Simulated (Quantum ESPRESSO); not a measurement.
## Y: band-structure run (part 1 of 2)

Y (P6₃/mmc, 2 atoms in the cell), computed with Kohn-Sham DFT of a periodic cell, PBE with D3(BJ), spin-orbit coupling, PseudoDojo 0.4 FR PBEsol stringent, no spin polarisation (Quantum ESPRESSO 7.5).

The structure derives from an entry of the Crystallography Open Database.

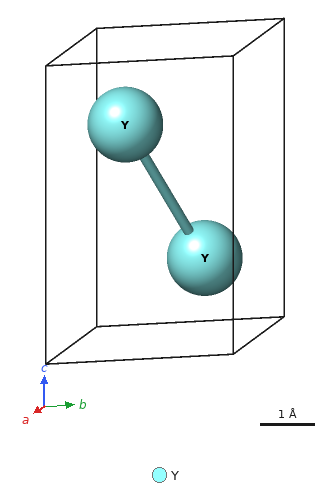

*The structure as given in the input (ball-and-stick view of the cell of the calculation, seen slightly off an axis).*

Near neighbours in the crystal (not all of them lie inside the picture): Y has 12 Y at 3.56 to 3.65 Å.

### Input file
```
&CONTROL
  calculation = 'scf'
  prefix = 'pwscf'
  outdir = './tmp'
  pseudo_dir = './pseudo'
  tprnfor = .true.
  tstress = .true.
  disk_io = 'low'
/
&SYSTEM
  ibrav = 0
  nat = 2
  ntyp = 1
  ecutwfc = 72
  nbnd = 36
  input_dft = 'pbe'
  occupations = 'smearing'
  smearing = 'mp'
  degauss = 0.00367493
  noncolin = .true.
  lspinorb = .true.
  vdw_corr = 'grimme-d3'
  dftd3_version = 4
/
&ELECTRONS
  conv_thr = 4d-10
  electron_maxstep = 120
  mixing_beta = 0.5
/
ATOMIC_SPECIES
Y     88.9058 Y.upf
CELL_PARAMETERS bohr
   6.8925870670    0.0000000000    0.0000000000
  -3.4462935335    5.9691554979    0.0000000000
   0.0000000000    0.0000000000   10.8292645298
ATOMIC_POSITIONS bohr
Y      3.4462935338    1.9897184991    8.1219483973
Y     -0.0000000003    3.9794369988    2.7073161324
K_POINTS automatic
8 8 5 0 0 0
```

### File bands.in
```
&CONTROL
  calculation = 'bands'
  prefix = 'pwscf'
  outdir = './tmp'
  pseudo_dir = './pseudo'
  disk_io = 'low'
  verbosity = 'high'
/
&SYSTEM
  ibrav = 0
  nat = 2
  ntyp = 1
  ecutwfc = 72
  nbnd = 36
  input_dft = 'pbe'
  occupations = 'smearing'
  smearing = 'mp'
  degauss = 0.00367493
  noncolin = .true.
  lspinorb = .true.
  vdw_corr = 'grimme-d3'
  dftd3_version = 4
/
&ELECTRONS
  conv_thr = 1d-08
  electron_maxstep = 120
  mixing_beta = 0.5
  diago_full_acc = .true.
/
ATOMIC_SPECIES
Y     88.9058 Y.upf
CELL_PARAMETERS bohr
   6.8925870670    0.0000000000    0.0000000000
  -3.4462935335    5.9691554979    0.0000000000
   0.0000000000    0.0000000000   10.8292645298
ATOMIC_POSITIONS bohr
Y      3.4462935338    1.9897184991    8.1219483973
Y     -0.0000000003    3.9794369988    2.7073161324
K_POINTS crystal
60
 0.0000000000  0.0000000000  0.0000000000 1
 0.0714285714  0.0000000000  0.0000000000 1
 0.1428571429  0.0000000000  0.0000000000 1
 0.2142857143  0.0000000000  0.0000000000 1
 0.2857142857  0.0000000000  0.0000000000 1
 0.3571428571  0.0000000000  0.0000000000 1
 0.4285714286  0.0000000000  0.0000000000 1
 0.5000000000  0.0000000000  0.0000000000 1
 0.4583333333  0.0833333333  0.0000000000 1
 0.4166666667  0.1666666667  0.0000000000 1
 0.3750000000  0.2500000000  0.0000000000 1
 0.3333333333  0.3333333333  0.0000000000 1
 0.2962962963  0.2962962963  0.0000000000 1
 0.2592592593  0.2592592593  0.0000000000 1
 0.2222222222  0.2222222222  0.0000000000 1
 0.1851851852  0.1851851852  0.0000000000 1
 0.1481481481  0.1481481481  0.0000000000 1
 0.1111111111  0.1111111111  0.0000000000 1
 0.0740740741  0.0740740741  0.0000000000 1
 0.0370370370  0.0370370370  0.0000000000 1
 0.0000000000  0.0000000000  0.0000000000 1
 0.0000000000  0.0000000000  0.1250000000 1
 0.0000000000  0.0000000000  0.2500000000 1
 0.0000000000  0.0000000000  0.3750000000 1
 0.0000000000  0.0000000000  0.5000000000 1
 0.0625000000  0.0000000000  0.5000000000 1
 0.1250000000  0.0000000000  0.5000000000 1
 0.1875000000  0.0000000000  0.5000000000 1
 0.2500000000  0.0000000000  0.5000000000 1
 0.3125000000  0.0000000000  0.5000000000 1
 0.3750000000  0.0000000000  0.5000000000 1
 0.4375000000  0.0000000000  0.5000000000 1
 0.5000000000  0.0000000000  0.5000000000 1
 0.4666666667  0.0666666667  0.5000000000 1
 0.4333333333  0.1333333333  0.5000000000 1
 0.4000000000  0.2000000000  0.5000000000 1
 0.3666666667  0.2666666667  0.5000000000 1
 0.3333333333  0.3333333333  0.5000000000 1
 0.3030303030  0.3030303030  0.5000000000 1
 0.2727272727  0.2727272727  0.5000000000 1
 0.2424242424  0.2424242424  0.5000000000 1
 0.2121212121  0.2121212121  0.5000000000 1
 0.1818181818  0.1818181818  0.5000000000 1
 0.1515151515  0.1515151515  0.5000000000 1
 0.1212121212  0.1212121212  0.5000000000 1
 0.0909090909  0.0909090909  0.5000000000 1
 0.0606060606  0.0606060606  0.5000000000 1
 0.0303030303  0.0303030303  0.5000000000 1
 0.0000000000  0.0000000000  0.5000000000 1
 0.5000000000  0.0000000000  0.5000000000 1
 0.5000000000  0.0000000000  0.3750000000 1
 0.5000000000  0.0000000000  0.2500000000 1
 0.5000000000  0.0000000000  0.1250000000 1
 0.5000000000  0.0000000000  0.0000000000 1
 0.3333333333  0.3333333333  0.0000000000 1
 0.3333333333  0.3333333333  0.1000000000 1
 0.3333333333  0.3333333333  0.2000000000 1
 0.3333333333  0.3333333333  0.3000000000 1
 0.3333333333  0.3333333333  0.4000000000 1
 0.3333333333  0.3333333333  0.5000000000 1
```

Hardware: 1 thread of Arm Neoverse V1, 24 GiB of memory available, shared host.

Command:
```bash
OMP_NUM_THREADS=1 pw.x -in pw.in > pw.out
OMP_NUM_THREADS=1 pw.x -in bands.in > bands.out
```

### The program's output
```
This program is part of the open-source Quantum ESPRESSO suite
     for quantum simulation of materials; please cite
         "P. Giannozzi et al., J. Phys.:Condens. Matter 21 395502 (2009);
         "P. Giannozzi et al., J. Phys.:Condens. Matter 29 465901 (2017);
         "P. Giannozzi et al., J. Chem. Phys. 152 154105 (2020);
          URL
     in publications or presentations arising from this work. More details at

     IMPORTANT: XC functional enforced from input :
     Exchange-correlation= PBE
                           (   1   4   3   4   0   0   0)
     Any further DFT definition will be discarded
     Please, verify this is what you really want

     Message from routine setup:
     using ibrav=0 with symmetry is DISCOURAGED, use correct ibrav instead

     G-vector sticks info
     --------------------
     sticks:   dense  smooth     PW     G-vecs:    dense   smooth      PW
     Sum         955     955    265                36857    36857    5671

     Using Slab Decomposition

     bravais-lattice index     =            0
     lattice parameter (alat)  =       6.8926  a.u.
     unit-cell volume          =     445.5476 (a.u.)^3
     number of atoms/cell      =            2
     number of atomic types    =            1
     number of electrons       =        22.00
     number of Kohn-Sham states=           36
     kinetic-energy cutoff     =      72.0000  Ry
     charge density cutoff     =     288.0000  Ry
     scf convergence threshold =      4.0E-10
     mixing beta               =       0.5000
     number of iterations used =            8  plain     mixing
     Exchange-correlation= PBE
                           (   1   4   3   4   0   0   0)
     Non magnetic calculation with spin-orbit

     celldm(1)=   6.892587  celldm(2)=   0.000000  celldm(3)=   0.000000
     celldm(4)=   0.000000  celldm(5)=   0.000000  celldm(6)=   0.000000

     crystal axes: (cart. coord. in units of alat)
               a(1) = (   1.000000   0.000000   0.000000 )
               a(2) = (  -0.500000   0.866025   0.000000 )
               a(3) = (   0.000000   0.000000   1.571147 )

     reciprocal axes: (cart. coord. in units 2 pi/alat)
               b(1) = (  1.000000  0.577350 -0.000000 )
               b(2) = (  0.000000  1.154701  0.000000 )
               b(3) = (  0.000000 -0.000000  0.636478 )

     PseudoPot. # 1 for Y  read from file:
     Y.upf
     Pseudo is Norm-conserving + core correction, Zval = 11.0
     Generated using ONCVPSP code by D. R. Hamann
     Using radial grid of 1766 points, 10 beta functions with:
                l(1) =   0
                l(2) =   0
                l(3) =   1
                l(4) =   1
                l(5) =   1
                l(6) =   1
                l(7) =   2
                l(8) =   2
                l(9) =   2
               l(10) =   2

     atomic species   valence    mass     pseudopotential
     Y                11.00    88.90580     Y ( 1.00)

     24 Sym. Ops., with inversion, found (12 have fractional translation)

   Cartesian axes

     site n.     atom                  positions (alat units)
         1        Y      tau(   1) = (   0.5000000   0.2886751   1.1783599  )
         2        Y      tau(   2) = (  -0.0000000   0.5773503   0.3927866  )

     --------------------------------------------
     DFT-D3 Dispersion Correction (3-body terms):
     --------------------------------------------
       Reference C6 values for interpolation:

         atom   Coordination number   C6
         Y          0.000          4731.78
         Y          1.915          2264.60
         Y          2.890           902.17

       Values used:

         atom   Coordination number  R0_AB[au]  C6      C8
         Y          9.869            3.987    902.17 172010.46
         Y          9.869            3.987    902.17 172010.46

         Molecular C6 ( Ry / a.u.^6 ) =      3608.68

     number of k points=    30  Methfessel-Paxton smearing, width (Ry)=  0.0037
                       cart. coord. in units 2pi/alat
        k(    1) = (   0.0000000   0.0000000   0.0000000), wk =   0.0031250
        k(    2) = (   0.0000000   0.0000000   0.1272956), wk =   0.0062500
        k(    3) = (   0.0000000   0.0000000   0.2545911), wk =   0.0062500
        k(    4) = (   0.0000000   0.1443376   0.0000000), wk =   0.0187500
        k(    5) = (   0.0000000   0.1443376   0.1272956), wk =   0.0375000
        k(    6) = (   0.0000000   0.1443376   0.2545911), wk =   0.0375000
        k(    7) = (   0.0000000   0.2886751   0.0000000), wk =   0.0187500
        k(    8) = (   0.0000000   0.2886751   0.1272956), wk =   0.0375000
        k(    9) = (   0.0000000   0.2886751   0.2545911), wk =   0.0375000
        k(   10) = (   0.0000000   0.4330127   0.0000000), wk =   0.0187500
        k(   11) = (   0.0000000   0.4330127   0.1272956), wk =   0.0375000
        k(   12) = (   0.0000000   0.4330127   0.2545911), wk =   0.0375000
        k(   13) = (   0.0000000  -0.5773503   0.0000000), wk =   0.0093750
        k(   14) = (   0.0000000  -0.5773503   0.1272956), wk =   0.0187500
        k(   15) = (   0.0000000  -0.5773503   0.2545911), wk =   0.0187500
        k(   16) = (   0.1250000   0.2165064   0.0000000), wk =   0.0187500
        k(   17) = (   0.1250000   0.2165064   0.1272956), wk =   0.0375000
        k(   18) = (   0.1250000   0.2165064   0.2545911), wk =   0.0375000
        k(   19) = (   0.1250000   0.3608439   0.0000000), wk =   0.0375000
        k(   20) = (   0.1250000   0.3608439   0.1272956), wk =   0.0750000
        k(   21) = (   0.1250000   0.3608439   0.2545911), wk =   0.0750000
        k(   22) = (   0.1250000   0.5051815   0.0000000), wk =   0.0375000
        k(   23) = (   0.1250000   0.5051815   0.1272956), wk =   0.0750000
        k(   24) = (   0.1250000   0.5051815   0.2545911), wk =   0.0750000
        k(   25) = (   0.2500000   0.4330127   0.0000000), wk =   0.0187500
        k(   26) = (   0.2500000   0.4330127   0.1272956), wk =   0.0375000
        k(   27) = (   0.2500000   0.4330127   0.2545911), wk =   0.0375000
        k(   28) = (   0.2500000   0.5773503   0.0000000), wk =   0.0187500
        k(   29) = (   0.2500000   0.5773503   0.1272956), wk =   0.0375000
        k(   30) = (   0.2500000   0.5773503   0.2545911), wk =   0.0375000

     Dense  grid:    36857 G-vectors     FFT dimensions: (  40,  40,  60)

     Initial potential from superposition of free atoms

     starting charge      21.9917, renormalised to      22.0000
     Starting wfcs are   40 randomized atomic wfcs

     Self-consistent Calculation

     iteration #  1     ecut=    72.00 Ry     beta= 0.50
     Davidson diagonalization with overlap
     ethr =  1.00E-02,  avg # of iterations =  2.8

     Threshold (ethr) on eigenvalues was too large:
     Diagonalizing with lowered threshold

     Davidson diagonalization with overlap
     ethr =  2.43E-05,  avg # of iterations =  6.4

     total energy              =    -163.47173909 Ry
     estimated scf accuracy    <       0.01043479 Ry

     iteration #  2     ecut=    72.00 Ry     beta= 0.50
     Davidson diagonalization with overlap
     ethr =  4.74E-05,  avg # of iterations =  1.7

     total energy              =    -163.47241426 Ry
     estimated scf accuracy    <       0.00156217 Ry

     iteration #  3     ecut=    72.00 Ry     beta= 0.50
     Davidson diagonalization with overlap
     ethr =  7.10E-06,  avg # of iterations =  2.1

     total energy              =    -163.47253877 Ry
     estimated scf accuracy    <       0.00010150 Ry

     iteration #  4     ecut=    72.00 Ry     beta= 0.50
     Davidson diagonalization with overlap
     ethr =  4.61E-07,  avg # of iterations =  3.0

     total energy              =    -163.47254695 Ry
     estimated scf accuracy    <       0.00000045 Ry

     iteration #  5     ecut=    72.00 Ry     beta= 0.50
     Davidson diagonalization with overlap
     ethr =  2.05E-09,  avg # of iterations =  5.1

     total energy              =    -163.47254790 Ry
     estimated scf accuracy    <       0.00000016 Ry

     iteration #  6     ecut=    72.00 Ry     beta= 0.50
     Davidson diagonalization with overlap
     ethr =  7.05E-10,  avg # of iterations =  2.3

     total energy              =    -163.47254793 Ry
     estimated scf accuracy    <       0.00000003 Ry

     iteration #  7     ecut=    72.00 Ry     beta= 0.50
     Davidson diagonalization with overlap
     ethr =  1.59E-10,  avg # of iterations =  2.0

     total energy              =    -163.47254793 Ry
     estimated scf accuracy    <          5.6E-10 Ry

     iteration #  8     ecut=    72.00 Ry     beta= 0.50
     Davidson diagonalization with overlap
     ethr =  2.56E-12,  avg # of iterations =  4.2

     End of self-consistent calculation

          k = 0.0000 0.0000 0.0000 (  4661 PWs)   bands (ev):

   -33.2773 -33.2773 -33.2062 -33.2062 -14.2506 -14.2506 -13.9953 -13.9953
   -12.9002 -12.9002 -12.6081 -12.6081 -12.5169 -12.5169 -12.4921 -12.4921
     4.8045   4.8045   7.6131   7.6131  10.2911  10.2911  11.1702  11.1702
    11.2384  11.2384  11.4926  11.4926  11.7621  11.7621  11.8400  11.8400
    12.2276  12.2276  12.2703  12.2703

          k = 0.0000 0.0000 0.1273 (  4613 PWs)   bands (ev):

   -33.2705 -33.2705 -33.2130 -33.2130 -14.2237 -14.2237 -14.0172 -14.0172
   -12.8665 -12.8665 -12.5994 -12.5994 -12.5366 -12.5366 -12.5257 -12.5257
     5.0600   5.0600   7.4017   7.4017  10.1275  10.1275  11.0636  11.0636
    11.1170  11.1170  11.2507  11.2507  11.5672  11.5672  11.6332  11.6332
    12.6208  12.6208  12.6507  12.6507

          k = 0.0000 0.0000 0.2546 (  4590 PWs)   bands (ev):

   -33.2528 -33.2528 -33.2309 -33.2309 -14.1558 -14.1558 -14.0769 -14.0769
   -12.7733 -12.7733 -12.6475 -12.6475 -12.5767 -12.5767 -12.5486 -12.5486
     5.7612   5.7612   6.6862   6.6862  10.1868  10.1868  10.6825  10.6825
    11.0314  11.0314  11.0817  11.0817  11.2279  11.2279  11.2815  11.2815
    13.3866  13.3867  13.4112  13.4112

          k = 0.0000 0.1443 0.0000 (  4600 PWs)   bands (ev):

   -33.2699 -33.2699 -33.2036 -33.2036 -14.2527 -14.2527 -14.0216 -14.0216
   -12.9009 -12.9009 -12.6403 -12.6403 -12.5601 -12.5601 -12.5078 -12.5078
     5.1276   5.1276   7.9123   7.9123   9.9833   9.9833  10.5821  10.5821
    11.4589  11.4589  11.5096  11.5096  11.8489  11.8489  11.9410  11.9410
    11.9801  11.9801  12.0971  12.0971
```

The PBE+D3(BJ) band structure with spin-orbit coupling behind this (2 atoms in its input) needed 7.2 min on one thread of Arm Neoverse V1. The machine was shared with other jobs.
